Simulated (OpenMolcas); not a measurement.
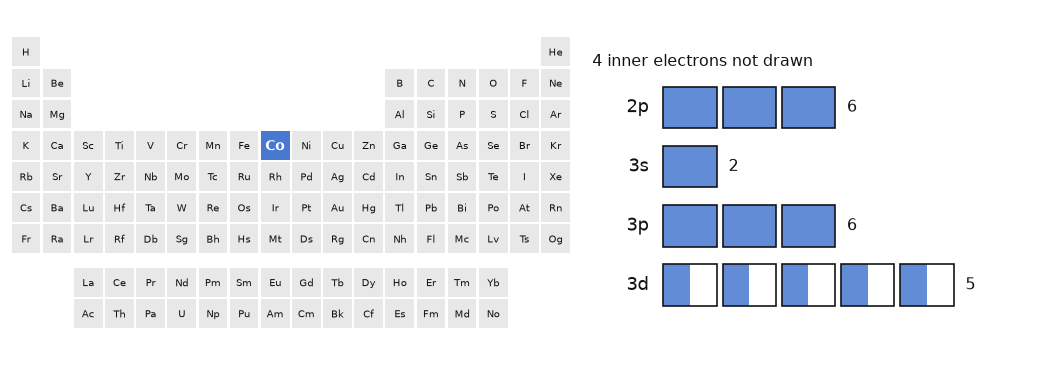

Left, the place of cobalt in the periodic table; right, the outer shells of the leading configuration of the lowest level: a box for each of the 2l + 1 orbitals, shaded by the share of the shell that is filled, with the electron count at the right.

**Multiconfigurational calculation for Co⁴⁺ (part 1 of 2)**

System: Co⁴⁺, among 3 point charges of −3 e at 2.12 Å, trigonal planar (D3h), whose field is part of the energies.
Method: state-averaged CASSCF, active space 5 electrons in the shell 3d, basis ANO-RCC-VTZP, DKH2 scalar Hamiltonian, spin-orbit coupling by RASSI with atomic mean-field integrals (OpenMolcas).

### Input file
```
&GATEWAY
Coord
1

Co 0.0 0.0 0.0
Basis=ANO-RCC-VTZP
Group=NoSym
NoMove
AngMom=0.0 0.0 0.0
AMFI
XField
3 Angstrom 0
2.120000 0.000000 0.000000 -3.000000
-1.060000 1.835974 0.000000 -3.000000
-1.060000 -1.835974 0.000000 -3.000000
&SEWARD
&RASSCF
FileOrb=start.orb
Symmetry=1
Spin=6
nActEl=5 0 0
Inactive=9
Ras2=5
CIRoot=1 1 1
SDav=1
CIMx=300
Iter=120 100
PrWF=0.3
OrbListing=Nothing
MaxOrb=0
>>> COPY $Project.JobIph JOB001
&RASSCF
FileOrb=start.orb
Symmetry=1
Spin=4
nActEl=5 0 0
Inactive=9
Ras2=5
CIRoot=24 24 1
SDav=24
CIMx=300
Iter=120 100
PrWF=0.3
OrbListing=Nothing
MaxOrb=0
>>> COPY $Project.JobIph JOB002
&RASSCF
FileOrb=start.orb
Symmetry=1
Spin=2
nActEl=5 0 0
Inactive=9
Ras2=5
CIRoot=75 75 1
SDav=75
CIMx=300
Iter=120 100
PrWF=0.3
OrbListing=Nothing
MaxOrb=0
>>> COPY $Project.JobIph JOB003
&RASSI
NrOfJobIphs=3 1 24 75
1
1 2 3 4 5 6 7 8 9 10 11 12 13 14 15 16 17 18 19 20 21 22 23 24
1 2 3 4 5 6 7 8 9 10 11 12 13 14 15 16 17 18 19 20 21 22 23 24 25 26 27
28 29 30 31 32 33 34 35 36 37 38 39 40 41 42 43 44 45 46 47 48 49 50 51
52 53 54 55 56 57 58 59 60 61 62 63 64 65 66 67 68 69 70 71 72 73 74 75
IphNames
JOB001
JOB002
JOB003
EJob
SpinOrbit
DIPRint=1.0
SOCoupling=1000.0
Subsets=2
Property=9
'ANGMOM' 1 'ANGMOM' 2 'ANGMOM' 3 'MLTPL  1' 1 'MLTPL  1' 2 'MLTPL  1' 3
'AMFI' 1 'AMFI' 2 'AMFI' 3
SOProperty=3
'ANGMOM' 1 'ANGMOM' 2 'ANGMOM' 3
```

The file start.orb holds starting orbitals from an earlier step. A driver script formed the levels outside the program, from RASSI's spin-orbit matrix and the active-space energies, averaged over the components of each term or state.

Hardware: 1 CPU thread, shared host.

Command:
```bash
OMP_NUM_THREADS=1 MOLCAS_MEM=1689 MOLCAS_PROJECT=a pymolcas a.inp > a.log  # once for each step of the input, in one work folder
```

### Output (extracts)
```
--- SEWARD ---
Basis set label: CO.ANO-RCC...6S5P3D2F1G.

      Electronic valence basis set:
      ------------------
      Associated Effective Charge  27.000000 au
      Associated Actual Charge     27.000000 au
      Nuclear Model: Point charge

      Shell  nPrim  nBasis  Cartesian Spherical Contaminant
         s      21       6        X
         p      15       5        X
         d      10       3                 X
         f       6       2                 X
         g       4       1                 X
                  Relativistic Douglas-Kroll-Hess integrals:
                    - DKH order of Hamiltonian: 2
                    - DKH order of Properties : 0
                  Atomic mean-field integrals
--- RASSCF ---
Wave function specifications:
      -----------------------------

      Number of closed shell electrons          18
      Number of electrons in active shells       5
      Max number of holes in RAS1 space          0
      Max nr of electrons in RAS3 space          0
      Number of inactive orbitals                9
      Number of active orbitals                  5
      Number of secondary orbitals              45
      Spin quantum number                      2.5
      State symmetry                             1
Orbital specifications:
      -----------------------

      Symmetry species                           1
                                                 a
      Frozen orbitals                            0
      Inactive orbitals                          9
      Active orbitals                            5
      RAS1 orbitals                              0
      RAS2 orbitals                              5
      RAS3 orbitals                              0
      Secondary orbitals                        45
      Deleted orbitals                           0
      Number of basis functions                 59
      Number of CSFs                             1
      Number of root(s) required                 1
      Iter CI   SX   CI       RASSCF       Energy    max ROT     max BLB   max BLB  Level Ln srch  Step   QN
          iter iter root      energy       change     param      element    value   shift minimum  type update
 Nr of preliminary CI iterations:   1
      Total energies have been shifted. Add                -1000.00 au
        1   1   10    1  -396.25189008    0.00E+00  -2.22E-01*   7  21 1 -7.32E-01*  0.00   0.00    SX    NO
        2   1   12    1  -396.99222131   -7.40E-01* -2.97E-02    9  23 1  3.48E-01*  0.00   0.00    SX    NO
        3   1   11    1  -397.02477333   -3.26E-02* -2.70E-02    7  21 1 -7.53E-02*  0.00   0.00    SX    NO
        4   1   11    1  -397.02996687   -5.19E-03* -1.40E-02    9  23 1  5.34E-02*  0.00   0.00    SX    NO
        5   1   11    1  -397.03133783   -1.37E-03* -5.17E-03    8  22 1 -2.74E-02*  0.00   0.64    QN   YES
        6   1    8    1  -397.03195501   -6.17E-04*  2.35E-04    8  22 1 -6.09E-04*  0.00   1.03    QN   YES
        7   1    7    1  -397.03195574   -7.30E-07*  6.95E-05   12  34 1  7.77E-05   0.00   0.94    QN   YES
        8   1    6    1  -397.03195575   -1.54E-08* -2.92E-05   12  16 1 -2.92E-05   0.00   0.76    QN   YES
        9   1    4    1  -397.03195576   -2.23E-09  -1.02E-05   12  17 1  7.29E-06   0.00   0.93    QN   YES
      Convergence after  9 iterations
       10   1    4    1  -397.03195576   -7.82E-11  -1.02E-05   12  17 1 -4.63E-06   0.00   0.93    QN   YES
      Natural orbitals and occupation numbers for root  1
      sym 1:   1.000000   1.000000   1.000000   1.000000   1.000000
::    RASSCF root number  1 Total energy:  -1397.03195576
--- RASSCF ---
Wave function specifications:
      -----------------------------

      Number of closed shell electrons          18
      Number of electrons in active shells       5
      Max number of holes in RAS1 space          0
      Max nr of electrons in RAS3 space          0
      Number of inactive orbitals                9
      Number of active orbitals                  5
      Number of secondary orbitals              45
      Spin quantum number                      1.5
      State symmetry                             1
Orbital specifications:
      -----------------------

      Symmetry species                           1
                                                 a
      Frozen orbitals                            0
      Inactive orbitals                          9
      Active orbitals                            5
      RAS1 orbitals                              0
      RAS2 orbitals                              5
      RAS3 orbitals                              0
      Secondary orbitals                        45
      Deleted orbitals                           0
      Number of basis functions                 59
      Number of CSFs                            24
      Number of root(s) required                24
      Iter CI   SX   CI       RASSCF       Energy    max ROT     max BLB   max BLB  Level Ln srch  Step   QN
          iter iter root      energy       change     param      element    value   shift minimum  type update
 Nr of preliminary CI iterations:   1
      Total energies have been shifted. Add                -1000.00 au
        1   1   11    0  -396.78562092    0.00E+00   1.38E-02   10  27 1 -2.61E-02*  0.00   0.00    SX    NO
        2   1   10    0  -396.78686268   -1.24E-03* -5.27E-03    8  22 1 -2.26E-02*  0.00   0.00    SX    NO
        3   1   10    0  -396.78706315   -2.00E-04* -3.23E-03    8  22 1  9.98E-03*  0.00   0.00    SX    NO
        4   1    9    0  -396.78712173   -5.86E-05* -1.77E-03    8  22 1 -5.83E-03*  0.00   0.00    SX    NO
        5   1    9    0  -396.78713989   -1.82E-05* -6.35E-04    8  22 1  3.21E-03*  0.00   0.64    QN   YES
        6   1    4    0  -396.78714797   -8.08E-06*  4.34E-06    9  21 1  6.01E-06   0.00   1.00    QN   YES
        7   1    4    0  -396.78714797   -4.89E-11  -2.01E-06   12  16 1 -1.89E-06   0.00   0.82    QN   YES
      Convergence after  7 iterations
        8   1    4    0  -396.78714797   -5.68E-12  -2.01E-06   12  17 1  4.36E-07   0.00   0.82    QN   YES
      Natural orbitals and occupation numbers for root  1
      sym 1:   1.204191   0.795809   1.204191   1.000000   0.795809
      Natural orbitals and occupation numbers for root  2
      sym 1:   1.204215   0.795785   1.204215   1.000000   0.795785
      Natural orbitals and occupation numbers for root  3
      sym 1:   1.000000   1.000000   1.280915   1.000000   0.719085
::    RASSCF root number  1 Total energy:  -1396.84441701
::    RASSCF root number  2 Total energy:  -1396.84440615
::    RASSCF root number  3 Total energy:  -1396.84386469
::    RASSCF root number  4 Total energy:  -1396.84386469
::    RASSCF root number  5 Total energy:  -1396.84115189
::    RASSCF root number  6 Total energy:  -1396.84115189
::    RASSCF root number  7 Total energy:  -1396.83978070
::    RASSCF root number  8 Total energy:  -1396.83696100
::    RASSCF root number  9 Total energy:  -1396.83696100
::    RASSCF root number 10 Total energy:  -1396.82190128
::    RASSCF root number 11 Total energy:  -1396.82190128
::    RASSCF root number 12 Total energy:  -1396.80735209
::    RASSCF root number 13 Total energy:  -1396.80087074
::    RASSCF root number 14 Total energy:  -1396.80087074
::    RASSCF root number 15 Total energy:  -1396.79002358
::    RASSCF root number 16 Total energy:  -1396.78245992
::    RASSCF root number 17 Total energy:  -1396.78245992
::    RASSCF root number 18 Total energy:  -1396.70924097
::    RASSCF root number 19 Total energy:  -1396.70329693
::    RASSCF root number 20 Total energy:  -1396.70329693
::    RASSCF root number 21 Total energy:  -1396.70120350
::    RASSCF root number 22 Total energy:  -1396.70119697
::    RASSCF root number 23 Total energy:  -1396.69645870
::    RASSCF root number 24 Total energy:  -1396.69645870
--- RASSCF ---
Wave function specifications:
      -----------------------------

      Number of closed shell electrons          18
      Number of electrons in active shells       5
      Max number of holes in RAS1 space          0
      Max nr of electrons in RAS3 space          0
      Number of inactive orbitals                9
      Number of active orbitals                  5
      Number of secondary orbitals              45
      Spin quantum number                      0.5
      State symmetry                             1
Orbital specifications:
      -----------------------

      Symmetry species                           1
                                                 a
      Frozen orbitals                            0
      Inactive orbitals                          9
      Active orbitals                            5
      RAS1 orbitals                              0
      RAS2 orbitals                              5
      RAS3 orbitals                              0
      Secondary orbitals                        45
      Deleted orbitals                           0
      Number of basis functions                 59
      Number of CSFs                            75
      Number of root(s) required                75
      Iter CI   SX   CI       RASSCF       Energy    max ROT     max BLB   max BLB  Level Ln srch  Step   QN
          iter iter root      energy       change     param      element    value   shift minimum  type update
 Nr of preliminary CI iterations:   1
      Total energies have been shifted. Add                -1000.00 au
        1   1   11    0  -396.64118216    0.00E+00  -7.52E-03   12  29 1 -1.40E-02*  0.00   0.00    SX    NO
        2   1   10    0  -396.64163231   -4.50E-04* -2.89E-03    9  21 1 -1.37E-02*  0.00   0.00    SX    NO
        3   1    9    0  -396.64170461   -7.23E-05* -1.77E-03    9  21 1  6.02E-03*  0.00   0.00    SX    NO
        4   1    9    0  -396.64172591   -2.13E-05* -9.68E-04    7  23 1 -3.54E-03*  0.00   0.00    SX    NO
        5   1    9    0  -396.64173252   -6.61E-06* -3.47E-04    8  22 1  1.95E-03*  0.00   0.64    QN   YES
        6   1    4    0  -396.64173547   -2.96E-06* -9.10E-07    7  26 1 -1.53E-06   0.00   1.00    QN   YES
        7   1    3    0  -396.64173547   -1.25E-11  -4.42E-07   12  16 1 -3.44E-07   0.00   0.98    QN   YES
      Convergence after  7 iterations
        8   1    3    0  -396.64173547    9.09E-13  -4.42E-07   12  16 1  1.25E-07   0.00   0.98    QN   YES
      Natural orbitals and occupation numbers for root  1
      sym 1:   0.884684   1.077639   1.075353   0.884684   1.077640
      Natural orbitals and occupation numbers for root  2
      sym 1:   0.881001   1.125202   1.038920   0.863226   1.091651
      Natural orbitals and occupation numbers for root  3
      sym 1:   0.863258   1.125202   1.091651   0.880966   1.038923
::    RASSCF root number  1 Total energy:  -1396.76007938
::    RASSCF root number  2 Total energy:  -1396.76006652
::    RASSCF root number  3 Total energy:  -1396.76006652
::    RASSCF root number  4 Total energy:  -1396.76004612
::    RASSCF root number  5 Total energy:  -1396.76004612
::    RASSCF root number  6 Total energy:  -1396.75985153
::    RASSCF root number  7 Total energy:  -1396.75983896
::    RASSCF root number  8 Total energy:  -1396.75905115
::    RASSCF root number  9 Total energy:  -1396.75905115
::    RASSCF root number 10 Total energy:  -1396.75748193
::    RASSCF root number 11 Total energy:  -1396.75748193
::    RASSCF root number 12 Total energy:  -1396.75660656
::    RASSCF root number 13 Total energy:  -1396.75660655
::    RASSCF root number 14 Total energy:  -1396.72767354
::    RASSCF root number 15 Total energy:  -1396.72767354
::    RASSCF root number 16 Total energy:  -1396.72375420
::    RASSCF root number 17 Total energy:  -1396.72375420
::    RASSCF root number 18 Total energy:  -1396.72169265
::    RASSCF root number 19 Total energy:  -1396.72110445
::    RASSCF root number 20 Total energy:  -1396.72107444
::    RASSCF root number 21 Total energy:  -1396.72011290
::    RASSCF root number 22 Total energy:  -1396.71641671
::    RASSCF root number 23 Total energy:  -1396.71641671
::    RASSCF root number 24 Total energy:  -1396.71132435
::    RASSCF root number 25 Total energy:  -1396.71132435
::    RASSCF root number 26 Total energy:  -1396.71022770
::    RASSCF root number 27 Total energy:  -1396.71022770
::    RASSCF root number 28 Total energy:  -1396.70961074
::    RASSCF root number 29 Total energy:  -1396.70960064
::    RASSCF root number 30 Total energy:  -1396.70667220
```

(Continued in part 2.) Outcome of the run: converged.

Time and hardware: the OpenMolcas run behind this took 16 s of wall time on one thread (processor not recorded).
